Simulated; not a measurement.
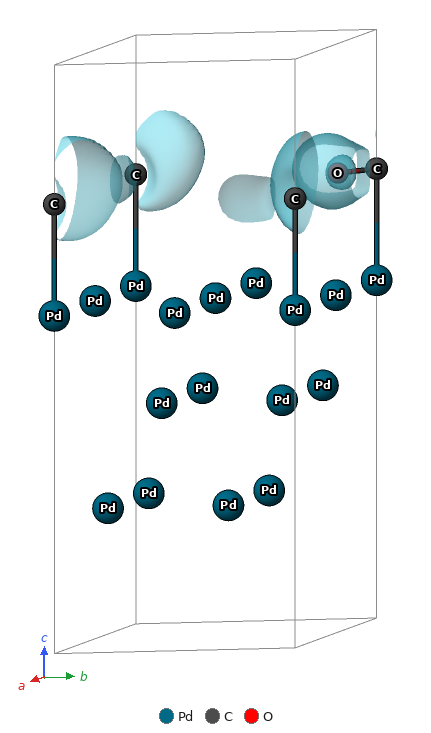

Figure. Pd12CO (slab). Isosurface of the electron localisation function at 0.7 (cyan), seen slightly off an axis. Core shells and regions of very low density are left out. Sticks mark near contacts.

Not relaxed (largest force 1.5 eV/Å).

Level of theory: DFT PBE, scalar-relativistic, plane waves, PAW.

```xyz
14
Lattice="5.5752 0.0000 0.0000 -2.7876 4.8283 0.0000 0.0000 0.0000 22.5521" Properties=species:S:1:pos:R:3 pbc="T T T"
Pd    1.3938    0.8047    4.0001
Pd    0.0000    3.2189    4.0001
Pd    4.1814    0.8047    4.0001
Pd    2.7876    3.2189    4.0001
Pd    0.0000    1.6094    6.2760
Pd   -1.3938    4.0235    6.2760
Pd    2.7876    1.6094    6.2760
Pd    1.3938    4.0235    6.2760
Pd    0.0000    0.0000    8.5522
Pd   -1.3938    2.4141    8.5522
Pd    2.7876    0.0000    8.5522
Pd    1.3938    2.4141    8.5522
C     0.0000    0.0000   11.1121
O    -1.7830    4.2482   11.1121
```

Question: Describe the localisation domains.

Answer: At this value the surface marks out one region on O in which the atom's valence shell and bonds are merged and one lobe on C, pointing away from the bonds (lone pairs), counted in one cell of 14 atoms. Counts are for one cell; the picture repeats the cell along the surface. Profiles from the grid: C–O (1.16 Å): the ELF peaks at about 0.85 between the atoms. Pd–C (2.56 Å): the ELF peaks at about 0.70 in the valence shell of C, 0.7 Å from its nucleus, and drops to about 0.15 between the two atoms.

The PBE single point behind this (14 atoms in its input) needed 40 s of wall time on 4 threads of Arm Neoverse V2, with a peak memory of 2.1 GiB. Command: `dft run input.yaml --threads 4 --pin off --max-ram 12288MiB --backend cpu --events-out ev --progress --plain --runs-dir out`. The host was shared, so the time is rough. The program was a development build.
